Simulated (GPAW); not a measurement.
# Energy-loss spectra of ZnO (zincite) at finite momentum

Aim: the loss function of ZnO (zincite) against energy and momentum transfer, as electron energy-loss or inelastic X-ray scattering sees it.

Method: DFT, PBE, plane-wave PAW (GPAW data sets), scalar-relativistic, RPA, finite momentum transfer, in GPAW 26.7.0.

### Step 1. The structure

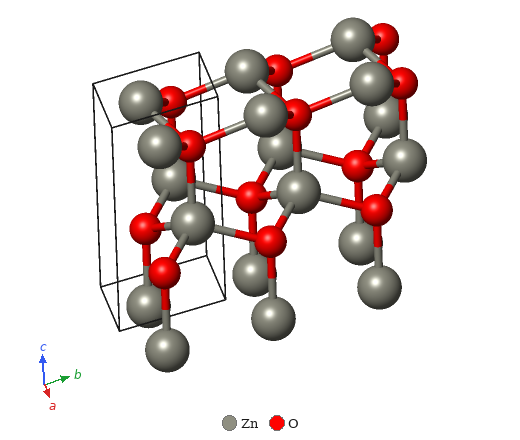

Start, viewed slightly off an axis; zinc grey, oxygen red. 2×3×1 cells are drawn. Some periodic images of atoms are drawn too.

### Step 2. Ground state

First the ground state: is it a metal or has it a gap?

This step: DFT, PBE, plane-wave PAW (GPAW data sets), scalar-relativistic, ground state (GPAW 26.7.0).

The input, gs.py:

```python
from ase import Atoms
from ase.dft.bandgap import bandgap
from gpaw import GPAW, PW, FermiDirac

atoms = Atoms(['Zn', 'Zn', 'O', 'O'],
              cell=[[3.249307999988, 0.000000000000, 0.000000000000],
                    [-1.624653999994, 2.813983272710, 0.000000000000],
                    [0.000000000000, 0.000000000000, 5.205709000000]],
              scaled_positions=[[0.666666666667, 0.333333333333, 0.000000000000],
                                [0.333333333333, 0.666666666667, 0.500000000000],
                                [0.333333333333, 0.666666666667, 0.879010000000],
                                [0.666666666667, 0.333333333333, 0.379010000000]],
              pbc=[True, True, True])
atoms.calc = GPAW(mode=PW(400), xc='PBE', kpts={'size': (8, 8, 5), 'gamma': True},
                  occupations=FermiDirac(0.05), maxiter=150, txt='gs.txt')
print('energy (eV)', atoms.get_potential_energy())
print('Fermi level (eV)', atoms.calc.get_fermi_level())
print('valence electrons', atoms.calc.get_number_of_electrons())
print('gap (eV)', bandgap(atoms.calc, output=None)[0])
print('direct gap (eV)', bandgap(atoms.calc, direct=True, output=None)[0])
atoms.calc.write('gs.gpw')
```

Launch:

```console
OMP_NUM_THREADS=1 python gs.py
```

Numbers of over 12 decimals in the logs are rounded to 6 here.

The program printed:

```text
__  _  _
 | _ |_)|_||  |
 |__||  | ||/\| - 26.7.0

Versions:
  Python: 3.12.14
  ASE:    3.29.0
  Numpy:  2.5.5
  Scipy:  1.18.1
  Libxc:  7.0.0

Input parameters:
  mode=PW(ecut=400.0),
  kpts=MonkhorstPack(size=(8, 8, 5), gamma=True),
  maxiter=150,
  occupations=Occupations(name='fermi-dirac', width=0.05, fixmagmom=False),
  xc=XC(name='PBE')

Diagonalizing LCAO Hamiltonian
Converting LCAO to pw mode

        O

[...]
|         10 |        -0.333 |     2.000 |
|         11 |        -0.333 |     2.000 |
[...]
|         24 |        18.073 |     0.000 |
|         25 |        18.077 |     0.000 |

Gap: 0.638 eV
Transition (v -> c):
  (s=0, k=0, n=17, [0.00, 0.00, 0.00]) -> (s=0, k=0, n=18, [0.00, 0.00, 0.00])
No difference between direct/indirect transitions

--- standard output ---
energy (eV) -14.723968
Fermi level (eV) 4.339019
valence electrons 36.0
gap (eV) 0.637988
direct gap (eV) 0.637988
[key lines of the parts left out:]
Converged in 10 steps
Free energy:     -14.723978
dipole moment: (-0.000222, 0.000129, -8.203544)  # |e|*Ang
```

Run time: 11 s. Hardware: 1 thread of Intel Xeon Platinum 8488C (Sapphire Rapids), shared host; peak memory 0.15 GiB.

Numbers from this step:

| Property | Result |
| --- | --- |
| energy | -14.72 eV |
| Fermi energy | 4.339 eV |
| gap on the k-mesh | 0.6380 eV |
| direct gap on the mesh | 0.6380 eV |
| electrons | 36 |

There is a gap, 0.64 eV on this mesh (points off the mesh can give less).

### Step 3. Bands for the response

The response needs many more empty bands than the density does.

This step: DFT, PBE, plane-wave PAW (GPAW data sets), scalar-relativistic, bands at fixed density (GPAW 26.7.0).

The input, nscf.py:

```python
from ase.dft.bandgap import bandgap
from gpaw import GPAW, FermiDirac

calc = GPAW('gs.gpw').fixed_density(kpts={'size': (12, 12, 6), 'gamma': True}, nbands=49, convergence={'bands': 43},
                                    occupations=FermiDirac(0.001), txt='nscf.txt')
print('gap (eV)', bandgap(calc, output=None)[0])
print('direct gap (eV)', bandgap(calc, direct=True, output=None)[0])
print('top band over the Fermi level (eV)', min(calc.get_eigenvalues(kpt=k)[42] for k in range(len(calc.get_ibz_k_points()))) - calc.get_fermi_level())
calc.write('full.gpw', mode='all')
```

Launch:

```console
OMP_NUM_THREADS=1 python nscf.py
```

The program printed:

```text
Diagonalizing LCAO Hamiltonian
Converting LCAO to pw mode
convergence criteria:
- Maximum integral of absolute [eigenst]ate change: 4e-08 eV^2 / valence electron
maximum number of iterations: 150

SCF iterations
|iter     |      energy | eigst |  dens |
|iter:   1||             | +3.46 |       |
|iter:   2||             | +2.45 |       |
|iter:   3||             | +1.93 |       |
[...]
|iter:  16||             | -6.77 |       |
|iter:  17||             | -7.36 |       |
|iter:  18||             | -7.98c|       |
SCF steps: 18
  __  _  _
 | _ |_)|_||  |
 |__||  | ||/\| - 26.7.0

Versions:
  Python: 3.12.14
  ASE:    3.29.0
  Numpy:  2.5.5
  Scipy:  1.18.1
  Libxc:  7.0.0

Input parameters:
  mode=PW(ecut=400.0),
  convergence={'bands': 43},
  gpts=array([15, 15, 25]),
  kpts=MonkhorstPack(size=(12, 12, 6), gamma=True),
  maxiter=150,
  nbands=49,
  occupations=Occupations(name='fermi-dirac', width=0.001, fixmagmom=False),
  parallel={},
  xc=XC(name='PBE')

--- standard output ---
gap (eV) 0.637988
direct gap (eV) 0.637988
top band over the Fermi level (eV) 31.390383
```

It took 73 s on 1 thread; peak memory 0.23 GiB.

### Step 4. Loss at finite momentum

At finite momentum transfer the loss function −Im 1/ε shows plasmons and single-particle transitions.

This step: DFT, PBE, plane-wave PAW (GPAW data sets), scalar-relativistic, RPA, finite momentum transfer (GPAW 26.7.0).

The input, eels.py:

```python
import numpy as np
from gpaw.response.df import DielectricFunction

df = DielectricFunction('full.gpw', frequencies={'type': 'nonlinear', 'domega0': 0.03, 'omega2': 8},
                        ecut=30,
                        eta=0.15,
                        nbands=43,
                        txt='df.txt')
for i, q_c in enumerate([[0.0000000000, 0.0000000000, 0.1666666667], [0.0000000000, 0.0000000000, 0.3333333333], [0.0000000000, 0.0000000000, 0.5000000000]]):
    df.get_eels_spectrum(xc='RPA', q_c=np.array(q_c), filename=f'eels_{i}.csv')
```

Launch:

```console
OMP_NUM_THREADS=1 python eels.py
```

The program printed:

```text
Using integrator: PointIntegrator
NonLinearFrequencyDescriptor(from 0.000 to 55.685 eV, 479 points)
Nonperiodic BCs:  [False False False]
Using integrator: PointIntegrator
NonLinearFrequencyDescriptor(from 0.000 to 55.685 eV, 479 points)
Nonperiodic BCs:  [False False False]

Calculating chi0 body with:
    Ground state adapter containing:
    Number of spins: 1
    Number of kpoints: 864
    Number of irreducible kpoints: 100
    Number of completely occupied states: 18
    Number of partially occupied states: 18

    Linear response parametrization:
    q_c: [0.0, 0.0, 0.1666666667]
    Number of frequency points: 479
    Planewave cutoff: 30.0
    Number of bands: 43
    Number of planewaves: 23
    Broadening (eta): 0.15

Integrating chi0 body.

Symmetries of q_c:
    Direct symmetries (Uq -> q): 6
    Indirect symmetries (TUq -> q): 0
In total 6 allowed symmetries.

186 groups of equivalent kpoints. 78.472222% reduction.

Integral kind: spectral function
```

Run time: 16 s. Hardware: 1 thread; peak memory 0.23 GiB.

Read-outs, printed or worked out from the files:

```
centre of weight of the strongest loss peak in the window : 20.30 eV
```

The loss function −Im 1/ε(q,E) has structure finer than the step of the table below, so its rows give means over 2.5 eV, whole bins alone (the curve runs from 0 to 29.9 eV). Peaks (eV: height): q = 0.20 Å⁻¹ 19.81: 1.74; q = 0.40 Å⁻¹ 20.06: 1.62; q = 0.60 Å⁻¹ 20.31: 1.40.

The momentum lies along (0.00, 0.00, 1.00); sum at mesh points, not converged in k. The loss function −Im 1/ε(q,E) by energy loss; means over each step:

```tsv
energy loss (eV)	q = 0.20 Å⁻¹	q = 0.40 Å⁻¹	q = 0.60 Å⁻¹
2.5	0.0834	0.0611	0.0327
5.0	0.106	0.0981	0.0914
7.5	0.176	0.149	0.123
10.0	0.203	0.210	0.216
12.5	0.249	0.264	0.281
15.0	0.511	0.487	0.457
17.5	0.897	0.841	0.784
20.0	1.54	1.43	1.23
22.5	1.08	1.04	0.951
25.0	0.703	0.782	0.843
27.5	0.624	0.642	0.645
```

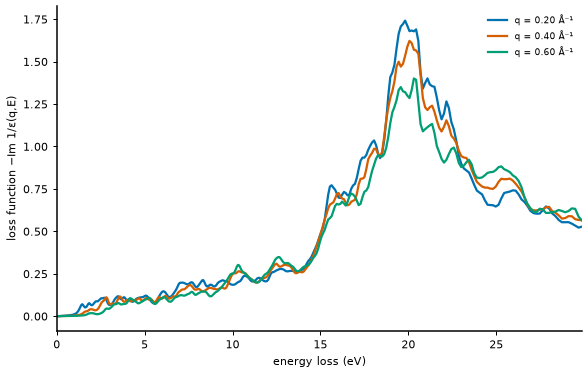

Loss function −Im 1/ε(q,E) against energy loss.

### Step 5. Summary of results

```json
{"centre of weight of the strongest loss peak in the window (loss at finite momentum, q = 0.20 per Å)": "20.3 eV"}
```

At q = 0.20 Å⁻¹ the loss function has distinct maxima near 15.6 eV, 18.0 eV, 19.8 eV and 22.2 eV. Loss at finite momentum: the centre of weight of the main loss peak, taken over the points above half height, moves from 20.3 eV at q = 0.20 Å⁻¹ to 21.1 eV at 0.60 Å⁻¹. Heights and fine structure depend on the k-mesh and the broadening typed. The window ends at 30 eV, and stronger loss can lie above it. Excitons are missing, and the PBE gap sets the onset of loss too low as a rule. Besides steps told in other documents, this task had 1 run with a known fault of program or setting; those not told in a step above aren't shown.

[Machine, clock and banner lines and Python warnings are left out of the logs.]

[Logs are printed without paths, hosts, clocks, repeated set-up lines and the standing remarks that a program may print on its own settings, such as how far it seeks lower states.]

[Hosts, paths, dates, database ids (printed as entryN), source tags and the programs' standing remarks are cut or masked in the printed files.]
